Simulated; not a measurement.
# BP (F-43m): V_B-H3, q = 0, part 2 of 2

How does the lattice of BP (F-43m) respond to V_B-H3 at charge 0, and which states lie at the filling edge? The model is a cell of 250 host atoms with 1 B taken out and 3 H put in.

Plane-wave PAW DFT, LDA; relaxation and single points of a defect supercell.

So far. Step 2 (Geometry, LDA): Neighbours of the added atoms: H250: P86 1.43, H252 1.50, H251 1.50 Å; H251: P126 1.43, H252 1.50, H250 1.50 Å; H252: P134 1.43, H251 1.50, H250 1.50 Å.

## Step 3: Single point

Level of this step: plane-wave PAW DFT, LDA; single point of a neutral defect supercell on the structure relaxed with LDA.

The relaxed structure is kept and the sampling changed to a 2×2×2 shifted mesh. This run also reports how far each state near the gap is spread.

The sampling is now a 2×2×2 shifted mesh.

File q0.point/input.yaml:

```yaml
crystal:
  checkpoint: "../q0.relax_smeared.run"
  host: checkpoint
basis:
  ecutwfc: 420
  xc_grid: 2
hamiltonian:
  xc: lda
kpoints:
  mp_grid: { grid: [2, 2, 2], shift: [0.5, 0.5, 0.5] }
scf:
  occupations: { method: fermi_dirac, width: 0.01 }
  max_iter: 60
output:
  forces: true
  eigenvalues: true
  charged_corrections:
    epsilon: 9.3
    static_epsilon: 9.45
    defect_position: [0.4, 0.6, 0.4]
  eigenstates: { localisation: true }
  populations: true
  band_densities: [{ bands: [v1, v1] }, { bands: [c1, c1] }]
  write_density: true
  write_potential: true
  volumetric_format: npy
checkpoint:
  write: "../q0.point.run"
  compress: false
  write_wavefunctions: false
  write_every: 100000
```

Launch:

```console
dft run input.yaml --threads 4 --pin off --max-ram 18841MiB --backend cpu --events-out ev --progress --plain --runs-dir out
```

Numbers of over 12 decimals in the logs are rounded to 6 here.

The log of the run:

```text
[...]
crystal.checkpoint: the structure is that of <dir>, a `relax` run, at its step 7: its result, under lda at a charge of 0 e; 252 atoms read, 0 with a starting moment; no density is read with it (checkpoint.read); crystal.structure_sha256 for this input is
[...]
Crystal: 252 atoms, lattice volume = 2829.310 Å³
Basis set: ecut = 420 eV, 55345 PW (Γ), exchange–correlation on 216×216×216 points (8 copies of the dense FFT grid, shifted against one another)
Bands: 752, of which v1, the nominal top of the filled ones, is band 500 counted from 1 (499 counted from 0)
Symmetry: 1 space group operations
[...]
k-points: 4 of 8 (time reversal used)
[...]
SCF iter   1: F=—  HF=-109474.173782 eV  |F-HF|=—  |Δ(HF+E_count)|=         —  Δρ=5.19e-3  dr2=6.13e-1  ethr=1.77e-3  ⟨swp⟩=7.8  Hψ=14936  notcnv=0  defer=807
[...]
SCF iter   7: F=-109474.008127 eV  HF=-109474.008127 eV  |F-HF|=1.70e-8  |Δ(HF+E_count)|=   1.63e-8  Δρ=7.35e-7  dr2=2.48e-8  ethr=1.00e-11  ⟨swp⟩=23.8  Hψ=30926  notcnv=0
SCF 1 converged in 7 iterations: F = -109474.008127 eV  dr2 = 2.48e-8
[...]
SCF converged after 7 iterations
Free energy (F): -109474.008127 eV
[...]
Internal energy: -109474.008127 eV  (E = F + TS)
E sigma→0 (E₀):  -109474.008127 eV
Fermi energy:    10.075462 eV
[...]
--- Forces (eV/Å), atoms counted from 1 ---
  atom   1  B     -0.00073265    -0.00121138    -0.00073358
  atom   2  P      0.00149868    -0.00002457     0.00145770
  [... 83 atoms left out ...]
  atom  86  P     -0.08572460    -0.02141296    -0.02087572
  [... 39 atoms left out ...]
  atom 126  P     -0.02107354    -0.08521227    -0.02050568
  [... 7 atoms left out ...]
  atom 134  P     -0.02119264    -0.02089430    -0.08431272
  atom 135  P      0.02083927     0.02087759     0.02209687
  atom 136  B     -0.00828452    -0.00789167    -0.00811975
  [... 7 atoms left out ...]
  atom 144  B     -0.00800506    -0.00775615    -0.00807032
  [... 39 atoms left out ...]
  atom 184  B     -0.00789242    -0.00840511    -0.00834951
  [... 65 atoms left out ...]
  atom 250  H     -0.05392086     0.02790236     0.02796733
  atom 251  H      0.02811638    -0.05393114     0.02828851
  atom 252  H      0.02908591     0.02884974    -0.05366174
  max |Σ_I F_I| component: 7.09e-6 eV/Å
--- Band table (eV) ---
[...]
[... further k-points left out ...]
--- Löwdin populations: 252 sites ---
  site symbol       q [e]
     0      B      3.7082
     1      P      4.2291
  [... 83 atoms left out ...]
    85      P      4.3275
  [... 39 atoms left out ...]
   125      P      4.3274
  [... 7 atoms left out ...]
   133      P      4.3269
   134      P      4.5532
   135      B      3.7050
  [... 7 atoms left out ...]
   143      B      3.7050
  [... 39 atoms left out ...]
   183      B      3.7050
  [... 65 atoms left out ...]
   249      H      0.9998
   250      H      0.9998
   251      H      0.9998
  spilling = 0.007880 (of n_electrons = 1000.000000)
--- Band densities, each state counted as filled ---
  window                                       electrons  max residual (eV)  cut levels
  bands: [v1, v1]                               2.000000             3.2e-9           1
  bands: [c1, c1]                               2.000000             5.3e-5           0
```

Run time: 25 min. Hardware: 4 threads of Arm Neoverse V2, shared host; peak memory 15 GiB.

Reading the cycles: dr2 is the Hartree energy of the density residual (eV), the measure of convergence; HF is the Harris–Foulkes estimate of the energy, which meets the free energy F at convergence.

Under LDA at a 2×2×2 shifted mesh the largest force component on this structure is 0.09 eV/Å.

From eigenstates.tsv, first k-point; energies on the run's zero. The participation number counts the atoms that a state is spread over, of 252; bands count from 0.

```
spin  band  energy (eV)  occupation  participation  largest share on  share
both   494        8.890        2.00          246.2              B190   0.01
both   495        8.890        2.00          246.2              B206   0.01
both   496        8.974        2.00          179.9              P135   0.03
both   497        9.326        2.00           32.8              P135   0.13
both   498        9.383        2.00          245.7              B136   0.01
both   499        9.383        2.00          245.7              B184   0.01
both   500       10.722        0.00          238.8              P135   0.01
both   501       10.767        0.00          243.7               P12   0.01
both   502       10.767        0.00          243.7               P12   0.01
both   503       10.816        0.00          239.8               P66   0.01
both   504       10.816        0.00          239.8              P201   0.01
```

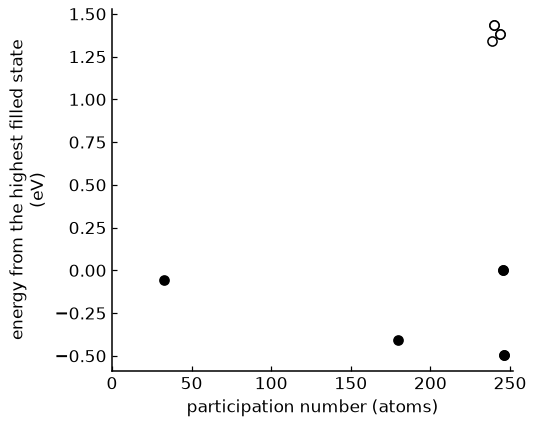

States next to the filling edge at the first k-point: energy against spread. Filled marks are occupied, open marks empty.

Under LDA at the first k-point of a 2×2×2 shifted mesh, the highest filled state is spread over 246 of 252 atoms, and the lowest empty one, 1.34 eV above it, is spread over 239 of 252 atoms.

Valence electrons by atom (Löwdin), nearest atoms first, with the excess over far atoms of the same element, which can also hold differences between inequivalent host sites (the log counts sites from 0):

```
atom  distance from the centre (Å)  electrons  excess
H252                          0.88      1.000       -
H250                          0.88      1.000       -
H251                          0.88      1.000       -
P135                          2.00      4.553   0.325
P134                          2.14      4.327   0.099
 P86                          2.14      4.328   0.099
P126                          2.14      4.327   0.099
B144                          3.19      3.705  -0.003
```

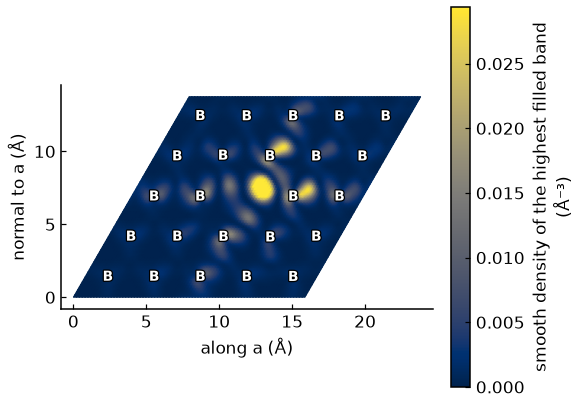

Smooth density of the highest filled band in the ac plane at fractional y = 0.600, through the centre, with atoms of B within 0.45 Å of it.

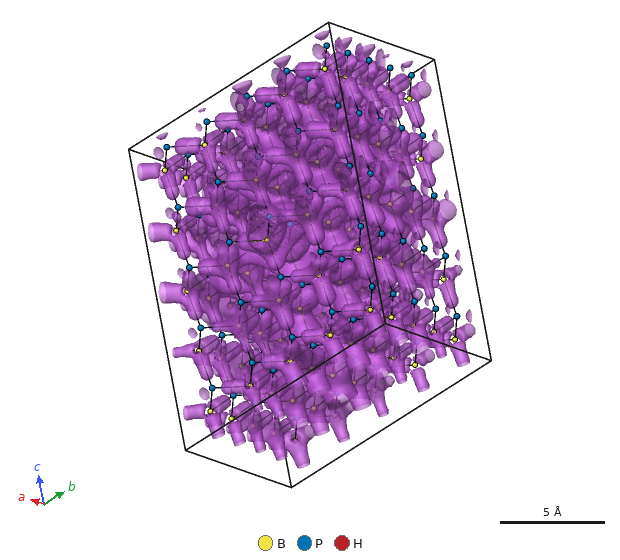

Surface of smooth density of the highest filled band = 9.0e-4 Å⁻³, which holds about 70 % of the integral of its size.

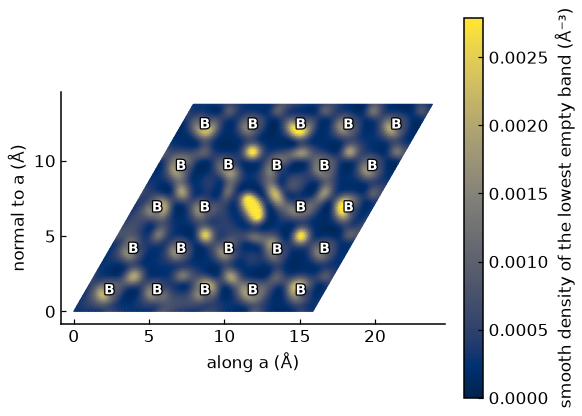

Smooth density of the lowest empty band in the ac plane at fractional y = 0.600, through the centre, with atoms of B within 0.45 Å of it.

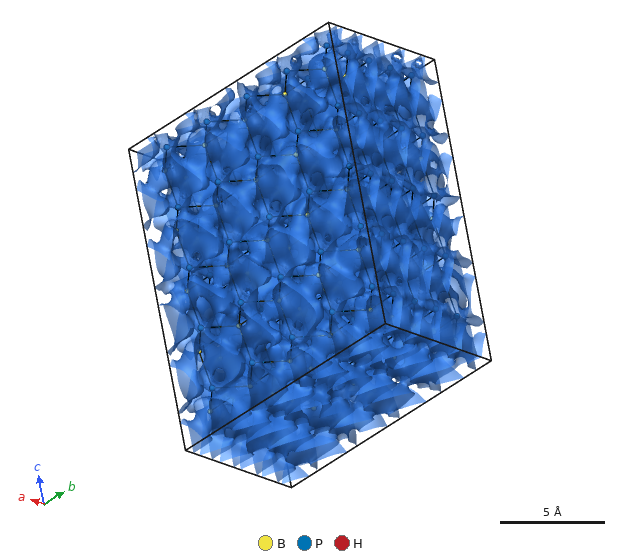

Surface of smooth density of the lowest empty band = 6.6e-4 Å⁻³, which holds about 70 % of the integral of its size.

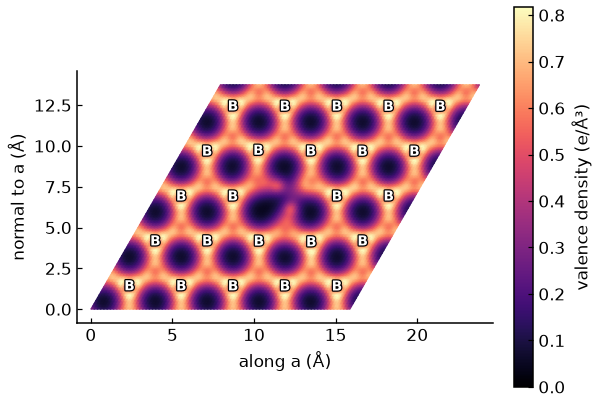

Valence density in the ac plane at fractional y = 0.600, through the centre, with atoms of B within 0.45 Å of it. It is the smooth field of the valence electrons, not physical close to the nuclei.

## Step 4: Summary of results

- charge: 0
- total moment: none, the run has no spin polarisation
- energy gained in the first finished relaxation of this state as set up: 10.18 eV, from the start as set up
- largest displacement from the places given at the start: 0.50 Å
- atoms nearest to the centre: H 0.88, H 0.88, H 0.88, P 2.00, P 2.14, P 2.14, P 2.14 Å
- highest filled state at the first k-point: spread over 246 of 252 atoms
- lowest empty state at the first k-point: 1.34 eV above it, spread over 239 of 252 atoms

**Reading.** At charge 0 the cell relaxes by 10.18 eV from its start (a figure that depends in part on that start) in its first finished relaxation; after the last one (LDA) atoms stand up to 0.50 Å from the places given at the start; at the first k-point the highest filled state is spread over 246 of 252 atoms and the lowest empty one lies 1.34 eV above it. place-levels (LDA) holds charge 0 at 0 μB (lowest) and 2 μB (1.33 eV over the lowest). The energy fell by 10.179 eV from the randomly displaced start; against the sites as typed, H250 ends farthest off, by 0.50 Å, once the mean shift is taken out. Keep in mind: LDA makes the gap too small and tends to spread out bound carriers.

[Logs are printed without paths, hosts, clocks, repeated set-up lines and the standing remarks that a program may print on its own settings, such as how far it seeks lower states.]

[Hosts, paths, dates, database ids (printed as entryN), source tags and the programs' standing remarks are cut or masked in the printed files.]

[A defect's name tells the site on which it was built; relaxed atoms can leave that site.]

[For some hosts the program warned that the k-mesh of the response run may be too coarse for force constants and the static dielectric constant; such warnings are not shown here.]
